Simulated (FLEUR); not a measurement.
# Tc: 5 runs along one coordinate

System: Tc (2 atoms in the cell).
Method: Kohn-Sham DFT of a periodic cell, RPBE, all-electron, no spin polarisation (FLEUR MaX-R8.1 (later development tree)).

The 5 runs differ only in the geometry, by an even scaling of the cell at fixed fractional positions. The structure derives from an entry of the Crystallography Open Database.

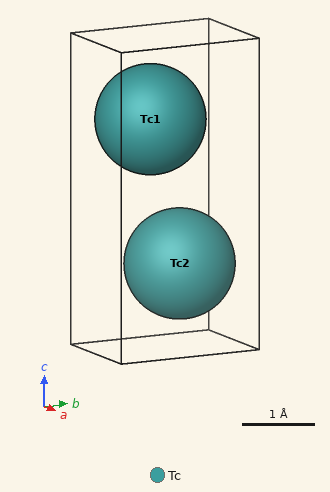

Figure 1. The structure of run 3 (spheres-only view of the cell of the calculation, seen slightly off an axis; atoms are numbered from 1 in the order of the input).

## Input of run 3
```
<?xml version="1.0" encoding="UTF-8" standalone="no"?>
<fleurInput fleurInputVersion="0.39">
   <comment>
      Tc                                                                                                  
   </comment>
   <calculationSetup>
      <cutoffs Kmax="4.26" Gmax="13.2" GmaxXC="13.2" numbands="0"/>
      <scfLoop itmax="60" minDistance="0.00001" maxIterBroyd="15" imix="Anderson" alpha="0.05" precondParam="0.0" spinf="2.0" sdNocoIR="T"/>
      <coreElectrons ctail="T" frcor="F" kcrel="0" coretail_lmax="0"/>
      <xcFunctional name="Rpbe" relativisticCorrections="F"/>
      <magnetism jspins="1"/>
      <soc l_soc="F" theta="0.0" phi="0.0" spav="F"/>
      <expertModes spex="0" secvar="F"/>
      <geometryOptimization l_f="F" forcealpha="1.0" forcemix="BFGS" epsdisp="0.00001" epsforce="0.00001"/>
      <ldaU l_linMix="F" mixParam="0.05" spinf="1.0"/>
   </calculationSetup>
   <cell>
      <bzIntegration valenceElectrons="30.0" mode="hist" fermiSmearingEnergy="0.00183747">
         <kPointListSelection listName="default-1"/>
         <!-- k-points included here -->
         <xi:include xmlns:xi="http://www.w3.org/2001/XInclude" href="kpts.xml"> </xi:include>
      </bzIntegration>
      <!-- symmetry operations included here -->
      <xi:include xmlns:xi="http://www.w3.org/2001/XInclude" href="sym.xml"> </xi:include>
      <bulkLattice scale="1.0000000000">
         <bravaisMatrix>
            <row-1>    5.1778495814039998     0.0000000000000000     0.0000000000000000</row-1>
            <row-2>   -2.5889247907019999     4.4841492745283826     0.0000000000000000</row-2>
            <row-3>    0.0000000000000000     0.0000000000000000     8.3110154959907998</row-3>
         </bravaisMatrix>
      </bulkLattice>
   </cell>
   <atomSpecies>
      <species name="Technetium (Tc)" element="Tc" atomicNumber="43">
         <mtSphere radius="2.3" gridPoints="783" logIncrement="0.016"/>
         <atomicCutoffs lmax="9" lnonsphr="7"/>
         <electronConfig flipSpins="F">
            <coreConfig>(1s1/2) (2s1/2) (2p1/2) (2p3/2) (3s1/2) (3p1/2) (3p3/2) (3d3/2) (3d5/2)</coreConfig>
            <valenceConfig>(4s1/2) (4p1/2) (4p3/2) (5s1/2) (4d3/2) (4d5/2)</valenceConfig>
            <stateOccupation state="(4d3/2)" spinUp="1.000000" spinDown="1.000000"/>
            <stateOccupation state="(4d5/2)" spinUp="1.500000" spinDown="1.500000"/>
         </electronConfig>
         <energyParameters s="5" p="5" d="4" f="4"/>
         <lo type="SCLO" l="0" n="4" eDeriv="0"/>
         <lo type="SCLO" l="1" n="4" eDeriv="0"/>
         <lo type="SCLO" l="1" n="4" eDeriv="1"/>
         <lo type="SCLO" l="2" n="4" eDeriv="2"/>
         <lo type="SCLO" l="3" n="4" eDeriv="2"/>
      </species>
   </atomSpecies>
   <atomGroups>
      <atomGroup species="Technetium (Tc)">
         <relPos label="                   1">-1.000/3.000 1.000/3.000 -1.000/4.000</relPos>
         <relPos label="                   2">1.000/3.000 -1.000/3.000 1.000/4.000</relPos>
         <force calculate="T" relaxXYZ="TTT"/>
      </atomGroup>
   </atomGroups>
   <output dos="F" band="F" slice="F">
      <checks vchk="F" cdinf="F"/>
      <bandDOS minEnergy="-.5*Htr" maxEnergy="0.5*Htr" sigma="0.015" storeEVData="T"/>
      <vacuumDOS vacdos="F" integ="F" star="F" nstars="0" locx1="0.0" locy1="0.0" locx2="0.0" locy2="0.0" nstm="0" tworkf="0.0"/>
      <unfoldingBand unfoldBand="F" supercellX="1" supercellY="1" supercellZ="1"/>
      <plotting iplot="0" polar="F">
         <plot TwoD="T" vec1="  1.0  0.0  0.0" vec2="  0.0  1.0  0.0" vec3="  0.0  0.0  1.0" zero="  0.0  0.0  0.0" file="plot"/>
      </plotting>
      <chargeDensitySlicing numkpt="0" minEigenval="0.0" maxEigenval="0.0" nnne="0" pallst="F"/>
      <specialOutput eonly="F"/>
      <moessbauerParams electricFieldGradient="T" isomerShift="T" coreHyperfine="T" valenceHyperfine="T"/>
      <magneticCircularDichroism mcd="F" energyLo="-10.0" energyUp="0.0"/>
   </output>
  <!-- We include the file relax.xml here to enable relaxations (see documentation) -->
  <xi:include xmlns:xi="http://www.w3.org/2001/XInclude" href="relax.xml"> <xi:fallback/> </xi:include>
</fleurInput>
```

Command:
```bash
inpgen -f crystal.txt -profile fastHighL; fleur_MPI
```

Run 2 has the same physical settings and fractional positions; its lattice vectors (Å) are:
```
   2.702968    0.000000    0.000000
  -1.351484    2.340839    0.000000
   0.000000    0.000000    4.338560
```

## Results, with one run withheld

```csv
run,volume per atom (Å³),"free energy per atom, from the lowest run given (meV)"
1,13.440,96.42
2,13.726,?
3,14.297,3.18
4,14.869,0.00
5,15.155,12.55
```

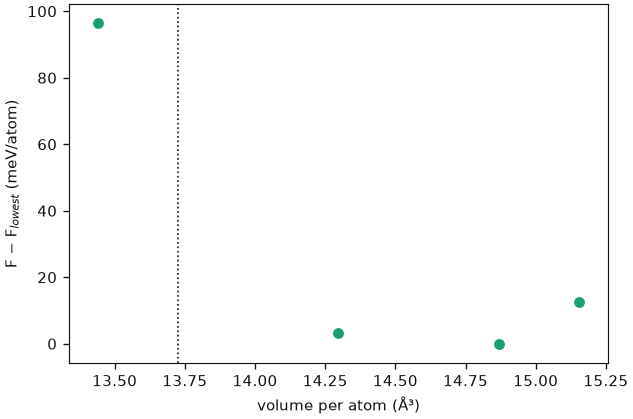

Figure 2. Free energy per atom of the runs given; the dotted line marks run 2.

Fit the runs given and predict run 2.

A quadratic polynomial in V^(−2/3) (the Birch–Murnaghan form), fitted to the 4 runs given, misses them by at most 0.14 meV per atom. With x = V^(−2/3) − 0.16883 Å⁻², it reads F = −0.88819 + 3457.4 x + 1.0648e+06 x² (meV per atom). At run 2 it gives 51.97 meV per atom, and the run itself gives 51.79. The fit has its minimum at 14.626 Å³ per atom, where V d²F/dV² gives 290 GPa. Cell shape and fractional positions are held, so this is the stiffness under even scaling; the relaxed bulk modulus wasn't computed.

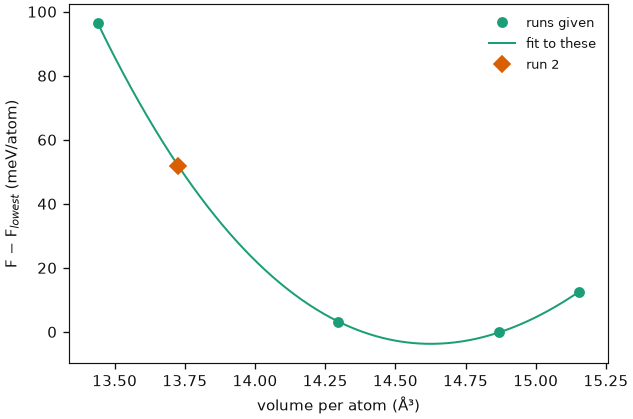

Figure 3. The fit and the withheld run.

## Output (run 2)
```
Welcome to FLEUR        (www.flapw.de)
      MaX-Release 8.1          (www.max-centre.eu)

 ========== k-point set info ==========
 Selected k-point list: default-1
 k-point list type: mesh
 11 x 11 x 6
 Number of k points: 64

 ------------Calculation Setup---------------------------
 Number of MPI-tasks      :            1
 Number of PE/node        :            1
 Number of OMP-threads    :            1
 Most efficient MPI parallelization for:
           1           2           4           8          16          32          64
 Additional eigenvalue parallelization possible
 Number of basis functions:          323
 Approximate size of matrices (H+S) per k-point:         0.002 GB
 --------------------------------------------------------

 Iteration:     1   Distance:       8.74872861 me/bohr^3

 Iteration:     2   Distance:       7.85587103 me/bohr^3

 Iteration:     3   Distance:       2.59308247 me/bohr^3

 Iteration:     4   Distance:       1.13728442 me/bohr^3

 Iteration:     5   Distance:       0.66319773 me/bohr^3

 Iteration:     6   Distance:       0.09598699 me/bohr^3

 Iteration:     7   Distance:       0.06451506 me/bohr^3

 Iteration:     8   Distance:       0.00732189 me/bohr^3

 Iteration:     9   Distance:       0.01309225 me/bohr^3

 Iteration:    10   Distance:       0.00191464 me/bohr^3

 Iteration:    11   Distance:       0.00008556 me/bohr^3

 Iteration:    12   Distance:       0.00011399 me/bohr^3

 Iteration:    13   Distance:       0.00001611 me/bohr^3

 Iteration:    14   Distance:       0.00000646 me/bohr^3

 ********************************************************************
 Run finished successfully
 Stop message:
   all done
 ********************************************************************
```

Run times: 5 timed runs behind this (RPBE equation of state; inputs of 2 atoms) took 21 to 25 s of wall time each (median 23 s), on one thread of Arm Neoverse V2. The hosts were shared with other jobs.
